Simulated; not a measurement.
# CH₃O (quartet): a spread of methods, bases and active spaces

Aim: run CH₃O (quartet) at one geometry under a spread of methods, basis sets, frozen cores, active spaces and options, and see what each costs and gives.

The runs use an electronic-structure code, Gaussian basis; the settings change from run to run.

## Step 1: The geometry

The geometry is a PBE0/def2-TZVP stationary point (not a proven minimum) of the parent state, kept for this charge and spin.

5 atoms, charge 0, spin multiplicity 4.

Atoms are counted from 1 here; the program's logs count them from 0.

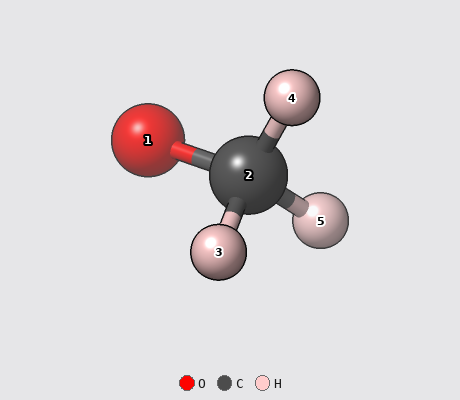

The geometry (oxygen red, carbon dark grey, hydrogen pink); atoms are numbered from 1 in the order of the file.

## Step 2: MP2 on ROHF/cc-pVDZ

in.yaml

```yaml
crystal:
  periodic: [false, false, false]
  atoms:
    - {symbol: O, position_ang: [0.000000, 0.001105, 0.695061]}
    - {symbol: C, position_ang: [0.000000, 0.009438, -0.660775]}
    - {symbol: H, position_ang: [0.868643, -0.569422, -1.021453]}
    - {symbol: H, position_ang: [0.000000, 1.008845, -1.116196]}
    - {symbol: H, position_ang: [-0.868643, -0.569422, -1.021453]}
basis:
  gaussian: {orbitals: cc-pVDZ, fitting: {mean_field: def2-universal-jkfit}}
magnetization: {spin_polarized: false, initial_magnetization: 3}
correlation: {method: mp2, electrons: outside_noble_gas}
```

Command:

```bash
$ dft run in.yaml --threads 1 --pin off --events-out ev --progress --plain --max-ram 2393MiB
```

The log of the run:

```text
Functional definition: HF
  name "HF"
  cite "Fock, Z. Phys. 61, 126 (1930) doi:10.1007/BF01340294"
  parent pbe
  exchange = exact_x
  correlation = 0
206 factors; integrals over basis functions are off by at most 2.6e-1 eV
mean field evaluation 1: about -3103.3356 eV, gradient 1.5e1 eV
mean field evaluation 2: about -3104.5119 eV, gradient 5.7e0 eV
mean field evaluation 4: about -3105.0749 eV, gradient 1.4e0 eV
mean field evaluation 8: about -3105.1293 eV, gradient 1.9e-2 eV
mean field evaluation 16: about -3097.3872 eV, gradient 3.7e1 eV
mean field evaluation 32: about -3100.9018 eV, gradient 1.2e0 eV
mean field -3105.12932557 eV, -114.1113979826 hartree, gradient 1.5e-6 eV, S^2 3.750000; 11 other end points of the search recorded, 0 dependent functions left out
mean field evaluation 64: about -3103.6950 eV, gradient 1.6e1 eV
2 core orbitals not correlated: weight in the atoms' cores, before any rotation towards them, 1.000 or more for the frozen orbitals, at most 0.000 for the correlated occupied ones
reference -3105.12932557 eV, -114.1113979826 hartree; 8, 5 occupied and 33, 36 virtual orbitals, 206 factors
second order -7.78411717 eV of doubles, -0.23089038 eV of singles
Total energy: -3113.14433313 eV, -114.4059440775 hartree
```

Wall time 0.45 s (1 thread of Arm Neoverse V2, shared host).

## Step 3: BCCD on ROHF/cc-pVDZ

in.yaml, as its differences from that of step 2:

```diff
@@ -9,4 +9,5 @@
 basis:
-  gaussian: {orbitals: cc-pVDZ, fitting: {mean_field: def2-universal-jkfit}}
+  gaussian: {orbitals: cc-pVDZ}
 magnetization: {spin_polarized: false, initial_magnetization: 3}
-correlation: {method: mp2, electrons: outside_noble_gas}
+correlation: {method: bccd, electrons: outside_noble_gas}
+scf: {lower_state_search: full}
```

The command is unchanged.

The log of the run, shortened:

```text
Functional definition: HF
  name "HF"
  cite "Fock, Z. Phys. 61, 126 (1930) doi:10.1007/BF01340294"
  parent pbe
[...]
386 factors; integrals over basis functions are off by at most 1.1e-3 eV
[...]
a density is far from that of the atoms, so the factors are made again for it
415 factors; integrals over basis functions are off by at most 8.9e-4 eV
[...]
mean field -3105.13093950 eV, -114.1114572931 hartree, gradient 3.0e-6 eV, S^2 3.750000; 23 other end points of the search recorded, 0 dependent functions left out
[...]
determinant -3105.13093950 eV, -114.1114572931 hartree, with singles and doubles -3114.24587064 eV, -114.4464248345 hartree
determinant -3104.09735612 eV, -114.0734738048 hartree, with singles and doubles -3112.93236514 eV, -114.3981543975 hartree
determinant -3103.64824729 eV, -114.0569693595 hartree, with singles and doubles -3112.75850991 eV, -114.3917653357 hartree
determinant -3103.34866432 eV, -114.0459598885 hartree, with singles and doubles -3112.40853981 eV, -114.3789041719 hartree
determinant -3101.80836931 eV, -113.9893550908 hartree, with singles and doubles -3109.94840208 eV, -114.2884957778 hartree
determinant -3101.78983845 eV, -113.9886740944 hartree, with singles and doubles -3110.35906875 eV, -114.3035874995 hartree
determinant -3100.73298847 eV, -113.9498355741 hartree, with singles and doubles -3109.44220396 eV, -114.2698933399 hartree
2 core orbitals not correlated: weight in the atoms' cores, before any rotation towards them, 1.000 or more for the frozen orbitals, at most 0.000 for the correlated occupied ones
reference -3105.13093950 eV, -114.1114572931 hartree; 8, 5 occupied and 33, 36 virtual orbitals, 415 factors
second order -7.78596547 eV of doubles, -0.23089673 eV of singles
cycle   1  -9.05029419 eV  change    6.5e-2 eV  update   3.9e-2
[...]
cycle  14  -9.07183293 eV  change    8.1e-6 eV  update   6.9e-6
Total energy: -3114.20277242 eV, -114.4448410040 hartree
```

Wall time 6 s (1 thread of Arm Neoverse V2, shared host).

From the report: correlation -9.0718 eV; largest double amplitude 0.07.

## Step 4: BCCD on ROHF/STO-3G

in.yaml, as its differences from that of step 3:

```diff
@@ -9,5 +9,6 @@
 basis:
-  gaussian: {orbitals: cc-pVDZ}
+  gaussian: {orbitals: STO-3G}
 magnetization: {spin_polarized: false, initial_magnetization: 3}
 correlation: {method: bccd, electrons: outside_noble_gas}
-scf: {lower_state_search: full}
+scf: {lower_state_search: light}
+output: {forces: true}
```

Same command.

The log of the run, shortened:

```text
Functional definition: HF
  name "HF"
  cite "Fock, Z. Phys. 61, 126 (1930) doi:10.1007/BF01340294"
  parent pbe
[...]
181 factors; integrals over basis functions are off by at most 1.5e-5 eV
[...]
mean field -3062.23514552 eV, -112.5350659404 hartree, gradient 2.5e-6 eV, S^2 3.750000; 0 other end points of the search recorded, 0 dependent functions left out
2 core orbitals not correlated: weight in the atoms' cores, before any rotation towards them, 1.000 or more for the frozen orbitals, at most 0.000 for the correlated occupied ones
reference -3062.23514552 eV, -112.5350659404 hartree; 8, 5 occupied and 3, 6 virtual orbitals, 181 factors
second order -1.31127843 eV of doubles, -0.01133740 eV of singles
cycle   1  -1.71307274 eV  change   -3.9e-1 eV  update   4.8e-2
[...]
cycle  15  -1.95954383 eV  change    3.2e-6 eV  update   1.8e-6
[...]
Total energy: -3064.19468935 eV, -112.6070778479 hartree
Atom 0 at     0.000000     0.001105     0.695061 Å, force    -0.000000    -1.435621    34.011324 eV/Å
Atom 1 at     0.000000     0.009438    -0.660775 Å, force     0.000000     1.130238   -34.244453 eV/Å
Atom 2 at     0.868643    -0.569422    -1.021453 Å, force     0.598015     0.166613     0.634729 eV/Å
Atom 3 at     0.000000     1.008845    -1.116196 Å, force    -0.000000    -0.027844    -1.036328 eV/Å
Atom 4 at    -0.868643    -0.569422    -1.021453 Å, force    -0.598015     0.166613     0.634729 eV/Å
Dipole moment:    -0.000000    -0.027957     0.238276 e Å
```

It took 0.3 s on 1 thread of Arm Neoverse V2, shared host.

From the report: correlation -1.9595 eV; largest double amplitude 0.06.

## Step 5: CASSCF(5,4)/cc-pVDZ

in.yaml, as its differences from that of step 4:

```diff
@@ -9,6 +9,6 @@
 basis:
-  gaussian: {orbitals: STO-3G}
+  gaussian: {orbitals: cc-pVDZ}
 magnetization: {spin_polarized: false, initial_magnetization: 3}
-correlation: {method: bccd, electrons: outside_noble_gas}
-scf: {lower_state_search: light}
+correlation: {active_space: {window: {electrons: 5, orbitals: 4}, states: [{multiplicity: 4, weights: [1, 1, 1, 1]}]}}
+scf: {lower_state_search: off}
 output: {forces: true}
```

Launched as before.

The log of the run, shortened:

```text
Functional definition: HF
  name "HF"
  cite "Fock, Z. Phys. 61, 126 (1930) doi:10.1007/BF01340294"
  parent pbe
[...]
790 factors; integrals over basis functions are off by at most 1.6e-7 eV
[...]
a density is far from that of the atoms, so the factors are made again for it
811 factors; integrals over basis functions are off by at most 2.4e-7 eV
[...]
mean field -3105.13098048 eV, -114.1114587991 hartree, gradient 2.2e-6 eV, S^2 3.750000; 1 other end points of the search recorded, 0 dependent functions left out
reference -3105.13098048 eV, -114.1114587991 hartree; 10, 7 occupied and 33, 36 virtual orbitals, 811 factors
state -3104.57336757 eV, -114.0909669026 hartree
state -3101.16417098 eV, -113.9656812389 hartree
state -3099.34833606 eV, -113.8989505366 hartree
state -3090.55207816 eV, -113.5756940208 hartree
[...]
WARN: the results are in doubt because the forces break the atoms' symmetry
Total energy: -3098.90948819 eV, -113.8828231747 hartree
Atom 0 at     0.000000     0.001105     0.695061 Å, force     0.505431     0.067557     1.408320 eV/Å
Atom 1 at     0.000000     0.009438    -0.660775 Å, force    -5.619802     4.737492     0.798092 eV/Å
Atom 2 at     0.868643    -0.569422    -1.021453 Å, force     5.173273    -4.022881    -1.952876 eV/Å
Atom 3 at     0.000000     1.008845    -1.116196 Å, force     0.626736     0.966405     0.296301 eV/Å
Atom 4 at    -0.868643    -0.569422    -1.021453 Å, force    -0.685637    -1.748574    -0.549838 eV/Å
Dipole moment:    -0.186274     0.216750     0.246307 e Å
In doubt: the forces break the atoms' symmetry
Checks for a lower state left out: stability, starts, cluster_reference, orbital_swaps, neighbouring_geometries, increment
```

It took 0.79 s on 1 thread of Arm Neoverse V2, shared host.

From the report: 4 determinants; active occupations 1.25, 1.25, 1.25, 1.25. The program marks this result as in doubt; its last lines say why.

## Step 6: CCSD on ROHF/cc-pVDZ

in.yaml, as its differences from that of step 5:

```diff
@@ -11,4 +11,3 @@
 magnetization: {spin_polarized: false, initial_magnetization: 3}
-correlation: {active_space: {window: {electrons: 5, orbitals: 4}, states: [{multiplicity: 4, weights: [1, 1, 1, 1]}]}}
-scf: {lower_state_search: off}
+correlation: {method: ccsd, electrons: outside_noble_gas}
 output: {forces: true}
```

The command is unchanged.

The log of the run, shortened:

```text
Functional definition: HF
  name "HF"
  cite "Fock, Z. Phys. 61, 126 (1930) doi:10.1007/BF01340294"
  parent pbe
[...]
386 factors; integrals over basis functions are off by at most 1.1e-3 eV
[...]
a density is far from that of the atoms, so the factors are made again for it
415 factors; integrals over basis functions are off by at most 8.9e-4 eV
[...]
mean field -3105.13093950 eV, -114.1114572931 hartree, gradient 3.0e-6 eV, S^2 3.750000; 18 other end points of the search recorded, 0 dependent functions left out
[...]
determinant -3105.13093950 eV, -114.1114572931 hartree, with singles and doubles -3114.24587064 eV, -114.4464248345 hartree
determinant -3104.09735612 eV, -114.0734738048 hartree, with singles and doubles -3112.93236514 eV, -114.3981543975 hartree
determinant -3103.64824729 eV, -114.0569693595 hartree, with singles and doubles -3112.75850991 eV, -114.3917653357 hartree
[...]
reference -3105.13093950 eV, -114.1114572931 hartree; 8, 5 occupied and 33, 36 virtual orbitals, 415 factors
second order -7.78596547 eV of doubles, -0.23089673 eV of singles
cycle   1  -9.11526643 eV  change   -3.4e-4 eV  update   1.7e-3
[...]
cycle  14  -9.11611932 eV  change   -5.9e-7 eV  update   2.5e-7
[...]
Total energy: -3114.24705882 eV, -114.4464684990 hartree
Atom 0 at     0.000000     0.001105     0.695061 Å, force    -0.000000     0.133594    -2.748694 eV/Å
Atom 1 at     0.000000     0.009438    -0.660775 Å, force     0.000000     0.414149     3.320255 eV/Å
Atom 2 at     0.868643    -0.569422    -1.021453 Å, force     2.222672    -1.348979    -0.229141 eV/Å
Atom 3 at     0.000000     1.008845    -1.116196 Å, force     0.000000     2.150216    -0.113280 eV/Å
Atom 4 at    -0.868643    -0.569422    -1.021453 Å, force    -2.222672    -1.348980    -0.229141 eV/Å
Dipole moment:     0.000000     0.087002     0.308635 e Å
```

It took 7 s on 1 thread of Arm Neoverse V2, shared host.

From the report: correlation -9.1161 eV; T1 0.056; largest double amplitude 0.06.

## Step 7: The runs in one table

Where basis and cores are those of an earlier UCCSDT(Q)/cc-pVDZ run (-3114.6257 eV), and the state is the same kind, the miss against it is given. † marks a result that the program doubts.

| level | correlated | functions | energy (eV) | from UCCSDT(Q) (meV) | time |
| --- | --- | --- | --- | --- | --- |
| MP2 on ROHF/cc-pVDZ | outside noble gas | 43 | -3113.1443 | 1481.4 | 0.45 s |
| BCCD on ROHF/cc-pVDZ | outside noble gas | 43 | -3114.2028 | 422.9 | 6 s |
| BCCD on ROHF/STO-3G | outside noble gas | 13 | -3064.1947 |  | 0.3 s |
| CASSCF(5,4)/cc-pVDZ (mean of several states) † |  | 43 | -3098.9095 |  | 0.79 s |
| CCSD on ROHF/cc-pVDZ | outside noble gas | 43 | -3114.2471 | 378.7 | 7 s |

## Step 8: Results

```
            quantity                              value
                runs                                  5
            quickest         BCCD on ROHF/STO-3G, 0.3 s
             slowest          CCSD on ROHF/cc-pVDZ, 7 s
nearest to UCCSDT(Q)  CCSD on ROHF/cc-pVDZ (+378.7 meV)
```

In words: Total energies in different bases or with other cores can't be set against each other. CCSD on ROHF/cc-pVDZ took 23 times as long as BCCD on ROHF/STO-3G. Among the comparable runs the misses span +379 to +1481 meV.
